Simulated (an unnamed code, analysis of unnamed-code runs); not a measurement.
**Charge state 0 of V_La in La2O3 (P-3m1)**

Aim: the structure, spin and electronic states of V_La in La2O3 (P-3m1) with charge 0. The model is a cell of 90 host atoms with 1 La taken out.

Method: plane-wave PAW DFT, PBE; relaxation and single points of a defect supercell, in the unnamed code.

## 1. Set-up

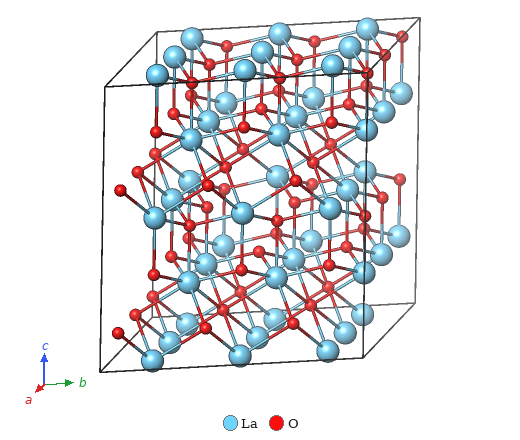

The cell as given, slightly off an axis (lanthanum blue, oxygen red). Some periodic images of atoms are drawn too.

The cell holds 89 atoms: 35 La and 54 O. Cell: a = 11.822 Å, b = 11.822 Å, c = 12.376 Å, α = 90.0°, β = 90.0°, γ = 120.0°. It derives from La2O3 (space group P-3m1). Nearest the centre at fractional (0.556, 0.444, 0.376): O34 at 2.37 Å, O73 at 2.37 Å, O43 at 2.37 Å, O42 at 2.46 Å, O79 at 2.74 Å, O89 at 2.74 Å, O49 at 2.74 Å, O47 at 3.73 Å.

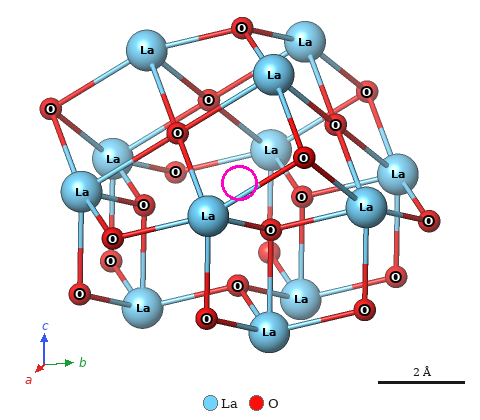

The atoms within 5 Å of the centre. A ring marks the centre wherever it is empty.

Structure file:

```xyz
89
Lattice="11.8217 0.0000 0.0000 -5.9109 10.2379 0.0000 0.0000 0.0000 12.3757" Properties=species:S:1:pos:R:3 pbc="T T T"
La    1.9703    1.1375    4.6572
La    0.0000    2.2751    1.5307
O     1.9703    1.1375    2.1948
O     0.0000    2.2751    3.9931
O     0.0000    0.0000    0.0000
La    1.9703    1.1375   10.8450
La    0.0000    2.2751    7.7186
O     1.9703    1.1375    8.3826
O     0.0000    2.2751   10.1810
O     0.0000    0.0000    6.1879
La    0.0000    4.5502    4.6572
La   -1.9703    5.6877    1.5307
O     0.0000    4.5502    2.1948
O    -1.9703    5.6877    3.9931
O    -1.9703    3.4126    0.0000
La    0.0000    4.5502   10.8450
La   -1.9703    5.6877    7.7186
O     0.0000    4.5502    8.3826
O    -1.9703    5.6877   10.1810
O    -1.9703    3.4126    6.1879
La   -1.9703    7.9628    4.6572
La   -3.9406    9.1004    1.5307
O    -1.9703    7.9628    2.1948
O    -3.9406    9.1004    3.9931
O    -3.9406    6.8253    0.0000
La   -1.9703    7.9628   10.8450
La   -3.9406    9.1004    7.7186
O    -1.9703    7.9628    8.3826
O    -3.9406    9.1004   10.1810
O    -3.9406    6.8253    6.1879
La    5.9109    1.1375    4.6572
La    3.9406    2.2751    1.5307
O     5.9109    1.1375    2.1948
O     3.9406    2.2751    3.9931
O     3.9406    0.0000    0.0000
La    5.9109    1.1375   10.8450
La    3.9406    2.2751    7.7186
O     5.9109    1.1375    8.3826
O     3.9406    2.2751   10.1810
O     3.9406    0.0000    6.1879
La    1.9703    5.6877    1.5307
O     3.9406    4.5502    2.1948
O     1.9703    5.6877    3.9931
O     1.9703    3.4126    0.0000
La    3.9406    4.5502   10.8450
La    1.9703    5.6877    7.7186
O     3.9406    4.5502    8.3826
O     1.9703    5.6877   10.1810
O     1.9703    3.4126    6.1879
La    1.9703    7.9628    4.6572
La    0.0000    9.1004    1.5307
O     1.9703    7.9628    2.1948
O     0.0000    9.1004    3.9931
O     0.0000    6.8253    0.0000
La    1.9703    7.9628   10.8450
La    0.0000    9.1004    7.7186
O     1.9703    7.9628    8.3826
O     0.0000    9.1004   10.1810
O     0.0000    6.8253    6.1879
La    9.8514    1.1375    4.6572
La    7.8811    2.2751    1.5307
O     9.8514    1.1375    2.1948
O     7.8811    2.2751    3.9931
O     7.8811    0.0000    0.0000
La    9.8514    1.1375   10.8450
La    7.8811    2.2751    7.7186
O     9.8514    1.1375    8.3826
O     7.8811    2.2751   10.1810
O     7.8811    0.0000    6.1879
La    7.8811    4.5502    4.6572
La    5.9109    5.6877    1.5307
O     7.8811    4.5502    2.1948
O     5.9109    5.6877    3.9931
O     5.9109    3.4126    0.0000
La    7.8811    4.5502   10.8450
La    5.9109    5.6877    7.7186
O     7.8811    4.5502    8.3826
O     5.9109    5.6877   10.1810
O     5.9109    3.4126    6.1879
La    5.9109    7.9628    4.6572
La    3.9406    9.1004    1.5307
O     5.9109    7.9628    2.1948
O     3.9406    9.1004    3.9931
O     3.9406    6.8253    0.0000
La    5.9109    7.9628   10.8450
La    3.9406    9.1004    7.7186
O     5.9109    7.9628    8.3826
O     3.9406    9.1004   10.1810
O     3.9406    6.8253    6.1879
```

Screening for the image-charge correction: ε∞ = (4.91, 4.91, 4.84), ε0 = (26.30, 26.30, 27.07), from a response run on this crystal (DFPT, PBEsol) at that run's own cell.

The cell's shortest repeat is 11.8 Å.

The run is spin-polarised, with the moment locked to 3 μB.

## 2. Relaxation, PBE

Random displacements of about 0.05 Å break the site symmetry at the start, so that the relaxation can reach a distorted minimum if there is one. Forces are taken at the zone centre alone. The moment is locked at 3 μB to get this spin state; other moments, where tried, are runs of their own.

Input file q0_M3.relax_smeared/input.yaml:

```yaml
crystal:
  lattice:
    - [3.94057268, -3.0e-08, 0.0]
    - [-1.97028632, 3.41263606, 0.0]
    - [0.0, 0.0, 6.1878595]
  atoms:
    - { symbol: La, position: [0.66666667, 0.33333333, 0.75262921] }
    - { symbol: La, position: [0.33333333, 0.66666667, 0.24737079] }
    - { symbol: O, position: [0.66666667, 0.33333333, 0.35468773] }
    - { symbol: O, position: [0.33333333, 0.66666667, 0.64531227] }
    - { symbol: O, position: [0.0, 0.0, 0.0] }
  supercell: [3, 3, 2]
  defects: [{ vacancy: 40 }]
basis:
  ecutwfc: 420
  xc_grid: 2
hamiltonian:
  xc: pbe
  pseudopotentials: { kind: paw, paw: { folder: soft_1 } }
kpoints:
  mp_grid: { grid: [1, 1, 1] }
magnetization:
  spin_polarized: true
  initial_magnetization: 3
  spin_locking: { lock_magnetization: hard }
scf:
  occupations: { method: fermi_dirac, width: 0.01 }
  max_iter: 80
output:
  forces: true
  charged_corrections: { epsilon: [4.91, 4.91, 4.84], static_epsilon: [26.3, 26.3, 27.07] }
relax:
  f_tol: 0.01
  max_steps: 80
  random_displacement: { amplitude: 0.05, seed: 3942 }
checkpoint:
  write: "../q0_M3.relax_smeared.run"
  compress: false
  write_wavefunctions: true
  write_every: 100000
```

Command:

```console
dft run input.yaml --threads 4 --pin off --max-ram 11304MiB --backend cpu --events-out ev --progress --plain --runs-dir out
```

Numbers of over 12 decimals in the logs are rounded to 6 here.

The program printed:

```text
[... repeated set-up lines and file paths are left out, and long positions are rounded to six places ...]
Engine: dft, aarch64-unknown-linux-gnu
Pseudopotentials: kind: paw
Pseudopotential: La, paw, valence charge 11, recommended cutoff 420 eV (normal), soft_1/La.paw
Pseudopotential: O, paw, valence charge 6, recommended cutoff 420 eV (normal), soft_1/O.paw
Functional definition: PBE
  parameter kappa = 0.804
  parameter beta = 0.066725
  exchange = pbe_x(kappa = kappa, mu = beta*pi^2/3)
  correlation = pbe_c(beta = beta)
Crystal: 89 atoms, lattice volume = 1497.829 Å³
Basis set: ecut = 420 eV, 29333 PW (Γ), exchange–correlation on 160×160×180 points (8 copies of the dense FFT grid, shifted against one another)
Bands: 445, of which v1, the nominal top of the filled ones, is band 355 counted from 1 (354 counted from 0)
Symmetry: 1 space group operations
k-points: 1
Non-local potential: La, projectors of the file, l = 0: 3, l = 1: 2, l = 2: 2, l = 3: 3
Non-local potential: O, projectors of the file, l = 0: 2, l = 1: 2, l = 2: 1
PAW form: soft (Blöchl's): semilocal exchange-correlation on the pseudo side does not see the compensation charge
PAW one-centre angular grid: La, 590 points (default); XC on 64 Gauss nodes
PAW one-centre angular grid: O, 110 points (default); XC on 64 Gauss nodes
Initial density: superposition of atomic densities (chi_scale 0.1, normalization cell, long waves kept (reshape's long-wave potential 0.43 eV rms))
Starting moments: Σ|m| = 3 μB on 89 of 89 sites
Initial wavefunctions: pseudopotential atomic-orbital guess
Functional: x = pbe(κ = 0.804, μ = 0.219515), c = pbe(β = 0.066725)
SCF iter   1: F=—  HF=-249574.756285 eV  |F-HF|=—  |Δ(HF+E_count)|=         —  Δρ=4.17e-2 (↑3.45e-2 ↓4.17e-2)  dr2=1.14e2  dr2_m=7.84e-1  M=3.000 μB ∫|m|=3.176 μB  β_m=0.30  ethr=3.10e-3  ⟨swp⟩=5.0  Hψ=3680  notcnv=0
preconditioner: auto → Resta (q_TF=auto, 2.409 Å⁻¹)  ε∞=5.7  [insulator: Δε(μ)=0.182 eV  Ē_g=11.239 eV  σ=0.010 eV  W_gap=1.00  n_scr=362 (ndim 8)  ℏωp=24.3 eV  f_vac=0.003  D(μ)=0.02/eV (n_scr^D=0)  ε∞_Penn≈5.7]
spin=Collinear: Resta preconditioning applied to the charge; magnetization (m = ρ↑ − ρ↓) channel mixes plain (no charge-response kernel on spin).
SCF iter   2: F=—  HF=-249561.284919 eV  |F-HF|=—  |Δ(HF+E_count)|=    1.35e1  Δρ=1.75e-2 (↑1.62e-2 ↓1.75e-2)  dr2=2.01e1  dr2_m=7.49e-1  M=3.000 μB ∫|m|=3.191 μB  β_m=0.34  ethr=3.10e-3  ⟨swp⟩=5.0  Hψ=1707  notcnv=0  defer=165
SCF iter   3: F=—  HF=-249560.871958 eV  |F-HF|=—  |Δ(HF+E_count)|=   4.13e-1  Δρ=1.80e-2 (↑1.10e-2 ↓1.80e-2)  dr2=1.59e1  dr2_m=8.09e-1  M=3.000 μB ∫|m|=3.255 μB  β_m=0.49  ethr=2.83e-3  ⟨swp⟩=4.5  Hψ=1090  notcnv=0  defer=165
SCF iter   4: F=—  HF=-249562.017924 eV  |F-HF|=—  |Δ(HF+E_count)|=    1.15e0  Δρ=2.53e-2 (↑8.95e-3 ↓2.53e-2)  dr2=2.48e1  dr2_m=1.32e0  M=3.000 μB ∫|m|=3.415 μB  β_m=0.42  ethr=2.25e-3  ⟨swp⟩=5.0  Hψ=1354  notcnv=0  defer=165
SCF iter   5: F=—  HF=-249560.957310 eV  |F-HF|=—  |Δ(HF+E_count)|=    1.06e0  Δρ=1.67e-2 (↑4.67e-3 ↓1.67e-2)  dr2=8.82e0  dr2_m=6.18e-1  M=3.000 μB ∫|m|=3.366 μB  β_m=0.34  ethr=2.25e-3  ⟨swp⟩=5.5  Hψ=1312  notcnv=0  defer=165
SCF iter   6: F=—  HF=-249560.292077 eV  |F-HF|=—  |Δ(HF+E_count)|=   6.65e-1  Δρ=1.06e-2 (↑2.46e-3 ↓1.06e-2)  dr2=3.12e0  dr2_m=3.37e-1  M=3.000 μB ∫|m|=3.376 μB  β_m=0.54  ethr=1.24e-3  ⟨swp⟩=4.5  Hψ=1207  notcnv=0  defer=165
SCF iter   7: F=—  HF=-249560.431359 eV  |F-HF|=—  |Δ(HF+E_count)|=   1.39e-1  Δρ=9.84e-3 (↑2.87e-3 ↓9.84e-3)  dr2=2.90e0  dr2_m=2.30e-1  M=3.000 μB ∫|m|=3.371 μB  β_m=0.44  ethr=4.40e-4  ⟨swp⟩=6.0  Hψ=1485  notcnv=0  defer=166
SCF iter   8: F=—  HF=-249560.308401 eV  |F-HF|=—  |Δ(HF+E_count)|=   1.23e-1  Δρ=4.17e-3 (↑1.43e-3 ↓4.17e-3)  dr2=5.30e-1  dr2_m=4.14e-2  M=3.000 μB ∫|m|=3.360 μB  β_m=0.49  ethr=4.09e-4  ⟨swp⟩=5.0  Hψ=848  notcnv=0  defer=165
SCF iter   9: F=—  HF=-249560.386631 eV  |F-HF|=—  |Δ(HF+E_count)|=   7.82e-2  Δρ=5.35e-3 (↑1.20e-3 ↓5.35e-3)  dr2=8.96e-1  dr2_m=7.49e-2  M=3.000 μB ∫|m|=3.370 μB  β_m=0.39  ethr=7.47e-5  ⟨swp⟩=6.0  Hψ=1348  notcnv=0  defer=165
SCF iter  10: F=—  HF=-249560.390391 eV  |F-HF|=—  |Δ(HF+E_count)|=   3.76e-3  Δρ=2.49e-3 (↑7.74e-4 ↓2.49e-3)  dr2=1.85e-1  dr2_m=1.54e-2  M=3.000 μB ∫|m|=3.362 μB  β_m=0.36  ethr=7.47e-5  ⟨swp⟩=4.5  Hψ=1116  notcnv=0  defer=165
SCF iter  11: F=—  HF=-249560.396205 eV  |F-HF|=—  |Δ(HF+E_count)|=   5.81e-3  Δρ=1.96e-3 (↑4.47e-4 ↓1.96e-3)  dr2=1.15e-1  dr2_m=1.15e-2  M=3.000 μB ∫|m|=3.361 μB  β_m=0.33  ethr=2.61e-5  ⟨swp⟩=5.0  Hψ=1133  notcnv=0  defer=165
SCF iter  12: F=—  HF=-249560.404948 eV  |F-HF|=—  |Δ(HF+E_count)|=   8.74e-3  Δρ=6.33e-4 (↑2.92e-4 ↓6.33e-4)  dr2=1.48e-2  dr2_m=1.09e-3  M=3.000 μB ∫|m|=3.362 μB  β_m=0.43  ethr=1.62e-5  ⟨swp⟩=4.5  Hψ=756  notcnv=0  defer=165
SCF iter  13: F=—  HF=-249560.413101 eV  |F-HF|=—  |Δ(HF+E_count)|=   8.15e-3  Δρ=5.69e-4 (↑2.16e-4 ↓5.69e-4)  dr2=1.02e-2  dr2_m=7.66e-4  M=3.000 μB ∫|m|=3.360 μB  β_m=0.35  ethr=2.09e-6  ⟨swp⟩=4.5  Hψ=1203  notcnv=0  defer=167
SCF iter  14: F=—  HF=-249560.415690 eV  |F-HF|=—  |Δ(HF+E_count)|=   2.59e-3  Δρ=3.34e-4 (↑8.81e-5 ↓3.34e-4)  dr2=2.80e-3  dr2_m=3.51e-4  M=3.000 μB ∫|m|=3.360 μB  β_m=0.37  ethr=1.44e-6  ⟨swp⟩=3.5  Hψ=1071  notcnv=0  defer=165
SCF iter  15: F=—  HF=-249560.416670 eV  |F-HF|=—  |Δ(HF+E_count)|=   9.80e-4  Δρ=1.90e-4 (↑4.48e-5 ↓1.90e-4)  dr2=6.15e-4  dr2_m=1.27e-4  M=3.000 μB ∫|m|=3.359 μB  β_m=0.67  ethr=3.94e-7  ⟨swp⟩=2.0  Hψ=1059  notcnv=0  defer=165
SCF iter  16: F=—  HF=-249560.418194 eV  |F-HF|=—  |Δ(HF+E_count)|=   1.52e-3  Δρ=3.39e-4 (↑5.77e-5 ↓3.39e-4)  dr2=3.29e-3  dr2_m=3.28e-4  M=3.000 μB ∫|m|=3.359 μB  β_m=0.47  ethr=8.68e-8  ⟨swp⟩=2.0  Hψ=1476  notcnv=0  defer=165  recentre
SCF iter  17: F=—  HF=-249560.418144 eV  |F-HF|=—  |Δ(HF+E_count)|=   5.09e-5  Δρ=1.40e-4 (↑2.50e-5 ↓1.40e-4)  dr2=4.83e-4  dr2_m=6.62e-5  M=3.000 μB ∫|m|=3.358 μB  β_m=0.40  ethr=8.68e-8  ⟨swp⟩=2.0  Hψ=1304  notcnv=0  defer=165
SCF iter  18: F=—  HF=-249560.418151 eV  |F-HF|=—  |Δ(HF+E_count)|=   7.50e-6  Δρ=1.03e-4 (↑1.69e-5 ↓1.03e-4)  dr2=2.78e-4  dr2_m=3.28e-5  M=3.000 μB ∫|m|=3.358 μB  β_m=0.29  ethr=6.82e-8  ⟨swp⟩=2.0  Hψ=823  notcnv=0  defer=165
SCF iter  19: F=—  HF=-249560.418150 eV  |F-HF|=—  |Δ(HF+E_count)|=   1.53e-6  Δρ=2.85e-5 (↑1.33e-5 ↓2.85e-5)  dr2=1.92e-5  dr2_m=3.71e-6  M=3.000 μB ∫|m|=3.358 μB  β_m=0.36  ethr=3.92e-8  ⟨swp⟩=2.0  Hψ=755  notcnv=0  defer=165
SCF iter  20: F=—  HF=-249560.418154 eV  |F-HF|=—  |Δ(HF+E_count)|=   4.51e-6  Δρ=1.71e-5 (↑6.63e-6 ↓1.71e-5)  dr2=7.19e-6  dr2_m=8.97e-7  M=3.000 μB ∫|m|=3.358 μB  β_m=0.33  ethr=2.71e-9  ⟨swp⟩=2.0  Hψ=1302  notcnv=0  defer=165
[...]
SCF iter   1: F=—  HF=-249562.624839 eV  |F-HF|=—  |Δ(HF+E_count)|=         —  Δρ=3.62e-4 (↑7.35e-5 ↓3.62e-4)  dr2=4.38e-3  dr2_m=4.24e-4  M=3.000 μB ∫|m|=3.430 μB  β_m=0.30  ethr=1.67e-6  ⟨swp⟩=5.0  Hψ=2356  notcnv=0  defer=162
SCF iter   2: F=—  HF=-249562.625127 eV  |F-HF|=—  |Δ(HF+E_count)|=   2.89e-4  Δρ=6.49e-4 (↑1.11e-4 ↓6.49e-4)  dr2=1.41e-2  dr2_m=1.14e-3  M=3.000 μB ∫|m|=3.429 μB  β_m=0.21  ethr=6.18e-7  ⟨swp⟩=2.0  Hψ=1296  notcnv=0  defer=162  recentre
SCF iter   3: F=—  HF=-249562.624675 eV  |F-HF|=—  |Δ(HF+E_count)|=   4.53e-4  Δρ=1.16e-4 (↑5.62e-5 ↓1.16e-4)  dr2=3.74e-4  dr2_m=4.91e-5  M=3.000 μB ∫|m|=3.429 μB  β_m=0.24  ethr=6.18e-7  ⟨swp⟩=2.0  Hψ=844  notcnv=0  defer=162
SCF iter   4: F=—  HF=-249562.624653 eV  |F-HF|=—  |Δ(HF+E_count)|=   2.20e-5  Δρ=5.75e-5 (↑3.96e-5 ↓5.75e-5)  dr2=8.46e-5  dr2_m=1.19e-5  M=3.000 μB ∫|m|=3.429 μB  β_m=0.28  ethr=5.28e-8  ⟨swp⟩=1.5  Hψ=738  notcnv=0  defer=162
SCF iter   5: F=—  HF=-249562.625789 eV  |F-HF|=—  |Δ(HF+E_count)|=   1.14e-3  Δρ=1.97e-5 (↑1.40e-5 ↓1.97e-5)  dr2=1.36e-5  dr2_m=1.31e-6  M=3.000 μB ∫|m|=3.429 μB  β_m=0.29  ethr=1.19e-8  ⟨swp⟩=2.0  Hψ=1318  notcnv=0  defer=162
SCF iter   6: F=—  HF=-249562.625789 eV  |F-HF|=—  |Δ(HF+E_count)|=   7.83e-8  Δρ=1.06e-5 (↑6.67e-6 ↓1.06e-5)  dr2=4.59e-6  dr2_m=2.50e-7  M=3.000 μB ∫|m|=3.429 μB  β_m=0.35  ethr=1.92e-9  ⟨swp⟩=2.0  Hψ=1125  notcnv=0  defer=162
SCF iter   7: F=—  HF=-249562.625789 eV  |F-HF|=—  |Δ(HF+E_count)|=   1.72e-7  Δρ=1.71e-5 (↑4.69e-6 ↓1.71e-5)  dr2=7.99e-6  dr2_m=8.18e-7  M=3.000 μB ∫|m|=3.429 μB  β_m=0.29  ethr=6.48e-10  ⟨swp⟩=2.0  Hψ=1328  notcnv=0  defer=162
SCF iter   8: F=—  HF=-249562.625789 eV  |F-HF|=—  |Δ(HF+E_count)|=   2.58e-7  Δρ=3.80e-6 (↑2.30e-6 ↓3.80e-6)  dr2=4.74e-7  dr2_m=3.26e-8  M=3.000 μB ∫|m|=3.429 μB  β_m=0.33  ethr=6.48e-10  ⟨swp⟩=2.0  Hψ=1070  notcnv=0  defer=162
iter 9 did not close the SCF: its close was put off for a magnetic moment that had not settled (scf_convergence_deferred on its scf_iter line)
SCF iter   9: F=-249562.625789 eV  HF=-249562.625789 eV  |F-HF|=6.02e-9  |Δ(HF+E_count)|=   6.94e-8  Δρ=1.64e-6 (↑1.16e-6 ↓1.64e-6)  dr2=9.42e-8  dr2_m=8.25e-9  M=3.000 μB ∫|m|=3.429 μB  β_m=0.39  ethr=1.41e-11  ⟨swp⟩=2.0  Hψ=2974  notcnv=0
iter 10 did not close the SCF: its close was put off for a magnetic moment that had not settled (scf_convergence_deferred on its scf_iter line)
SCF iter  10: F=-249562.625789 eV  HF=-249562.625789 eV  |F-HF|=3.64e-9  |Δ(HF+E_count)|=   3.06e-8  Δρ=1.16e-6 (↑7.68e-7 ↓1.16e-6)  dr2=4.74e-8  dr2_m=3.61e-9  M=3.000 μB ∫|m|=3.429 μB  β_m=0.43  ethr=1.33e-11  ⟨swp⟩=2.0  Hψ=2067  notcnv=0
iter 11 did not close the SCF: its close was put off for a magnetic moment that had not settled (scf_convergence_deferred on its scf_iter line)
SCF iter  11: F=-249562.625789 eV  HF=-249562.625789 eV  |F-HF|=3.68e-8  |Δ(HF+E_count)|=   1.80e-8  Δρ=1.31e-6 (↑3.82e-7 ↓1.31e-6)  dr2=5.50e-8  dr2_m=5.39e-9  M=3.000 μB ∫|m|=3.429 μB  β_m=0.37  ethr=6.69e-12  ⟨swp⟩=1.0  Hψ=2196  notcnv=0
SCF iter  12: F=-249562.625789 eV  HF=-249562.625789 eV  |F-HF|=3.20e-10  |Δ(HF+E_count)|=   3.09e-9  Δρ=4.46e-7 (↑2.35e-7 ↓4.46e-7)  dr2=6.36e-9  dr2_m=5.44e-10  M=3.000 μB ∫|m|=3.429 μB  ethr=6.69e-12  ⟨swp⟩=2.0  Hψ=1696  notcnv=0
SCF 12 converged in 12 iterations: F = -249562.625789 eV  dr2 = 6.36e-9
relax step  12: F+E_penalty+E_count = -249562.62578897 eV  Δ(F+E_penalty+E_count) = -2.096e-4 eV  max|allowed force component| = 6.889e-3 eV/Å  Δτ_max = 0.0052 Å  (12 SCF iters, accepted)
NSCF: frozen V_eff on 1 k-points
the band table was solved once a step of the walk had ended and its energy, with any forces and stress, was formed, with the checks that follow a solve (4722 applications of the Hamiltonian). They found nothing against the state; [...]
SCF converged after 12 iterations
Stability checked in part: among states of this total moment the steps that led to this state did not find it unstable. No probe was made; neither looks for a lower state of another moment (fixed_total_moment; see scf.lower_state_search)
Magnetization: 3.0000 μB (356.0000 up, 353.0000 down)
Absolute magnetization: 3.4363 μB (∫|ρ↑−ρ↓|, with the PAW one-centre terms)
Spin contamination: 0.0073 ħ² per cell (⟨S²⟩ above its minimum at these occupations)
Per-site moments (μB) at R_I (Å): [(-0.000398856, 0.947274), (0.00267035, 0.972114), (0.029848, 0.968106), [... 86 left out ...]
Free energy (F): -249562.625789 eV
Harris-Foulkes:  -249562.625789 eV  (|F-HF|=3.20e-10)
Internal energy: -249562.624338 eV  (E = F + TS)
E sigma→0 (E₀):  -249562.625064 eV
Entropy (-TS):   -0.001451 eV (-0.016 meV/atom)
Fermi energy:    9.032934 (↑ 10.958637, ↓ 9.032828) eV
--- Per-component energies (eV) ---
  E_band       = -565.512841
  E_kinetic    = 15653.602643
  E_local      = -28853.401422  (includes V_loc(G=0)·N_el)
  E_nonlocal   = 5876.729971
  E_hartree    = 10861.447570
  E_xc         = -8924.118567
  E_vxc        = -10081.276879  (∫ρ·V_xc dr)
  E_paw        = -198358.747930  (= ΣΔE_a)
  E_vpaw       = -4884.101929  (= ΣTr[D̂ρ^β])
  E_aug_tail   = 0.040705  (compensation charges beyond the density's cutoff)
  E_ewald      = -45818.177309
  E_smearing   = -0.001451  (= −TS)
  E_closure    = 0.000000  (closes the sum)
  Σ components = -249562.625789   (vs F -249562.625789, Δ=0.00e0)
--- Forces (eV/Å), atoms counted from 1 ---
  atom   1  La     0.00013586    -0.00083032     0.00231554
  atom   2  La    -0.00183251    -0.00059548     0.00271021
  [... 31 atoms left out ...]
  atom  34  O      0.00010380     0.00156626    -0.00122198
  [... 2 atoms left out ...]
  atom  37  La    -0.00060305    -0.00189869    -0.00281879
  [... 4 atoms left out ...]
  atom  42  O      0.00059821    -0.00041828    -0.00098845
  atom  43  O      0.00171820    -0.00058195    -0.00278267
  [... 3 atoms left out ...]
  atom  47  O      0.00021240    -0.00017004     0.00575343
  [... 1 atom left out ...]
  atom  49  O     -0.00085049    -0.00096157     0.00130181
  [... 23 atoms left out ...]
  atom  73  O     -0.00192183    -0.00058300    -0.00218884
  [... 2 atoms left out ...]
  atom  76  La     0.00132035     0.00117057    -0.00381415
  [... 2 atoms left out ...]
  atom  79  O      0.00086514    -0.00037838     0.00167860
  [... 9 atoms left out ...]
  atom  89  O      0.00011610     0.00148893     0.00138281
  max |Σ_I F_I| component: 2.93e-5 eV/Å
--- Band table (eV) ---
  k-point 0 ↑: bands = ["-20.8239", "-20.7677", "-20.7180", "-20.7179", [... 437 left out ...] "14.2373", "14.2412", "14.2414", "14.2415"]
  k-point 0 ↓: bands = ["-20.8232", "-20.7672", "-20.7185", "-20.7185", [... 437 left out ...] "14.2382", "14.2422", "14.2423", "14.2436"]
--- Relaxed structure (12 steps of the walk, 11 accepted, 0 SCFs on fresh bases) ---
  F+E_penalty+E_count = -249562.62578897 eV   max|allowed force component| = 6.889e-3 eV/Å
  atoms:
    - { symbol: La, position: [0.226638, 0.115145, 0.375637] }
    - { symbol: La, position: [0.109327, 0.221285, 0.121889] }
    [... 31 atoms left out ...]
    - { symbol: O, position: [0.438536, 0.209736, 0.315752] }
    [... 2 atoms left out ...]
    - { symbol: La, position: [0.445495, 0.223626, 0.622354] }
    [... 4 atoms left out ...]
    - { symbol: O, position: [0.555988, 0.444655, 0.097471] }
    - { symbol: O, position: [0.438520, 0.562096, 0.315802] }
    [... 3 atoms left out ...]
    - { symbol: O, position: [0.555991, 0.444627, 0.671919] }
    [... 1 atom left out ...]
    - { symbol: O, position: [0.304793, 0.319024, 0.510772] }
    [... 23 atoms left out ...]
    - { symbol: O, position: [0.790904, 0.562087, 0.315767] }
    [... 2 atoms left out ...]
    - { symbol: La, position: [0.776995, 0.555119, 0.622360] }
    [... 2 atoms left out ...]
    - { symbol: O, position: [0.681574, 0.319003, 0.510773] }
    [... 9 atoms left out ...]
    - { symbol: O, position: [0.681583, 0.695814, 0.510785] }
```

Wall time 12 min (4 threads of Arm Neoverse V1, shared host); peak memory 4 GiB.

(Part 1 of 2 ends here.)

[Logs are printed without paths, hosts, clocks, repeated set-up lines and the standing remarks that a program may print on its own settings, such as how far it seeks lower states.]

[Hosts, paths, dates, database ids (printed as entryN), source tags and the programs' standing remarks are cut or masked in the printed files.]

[A defect's name tells the site on which it was built; relaxed atoms can leave that site.]

[For some hosts the program warned that the k-mesh of the response run may be too coarse for force constants and the static dielectric constant; such warnings are not shown here.]
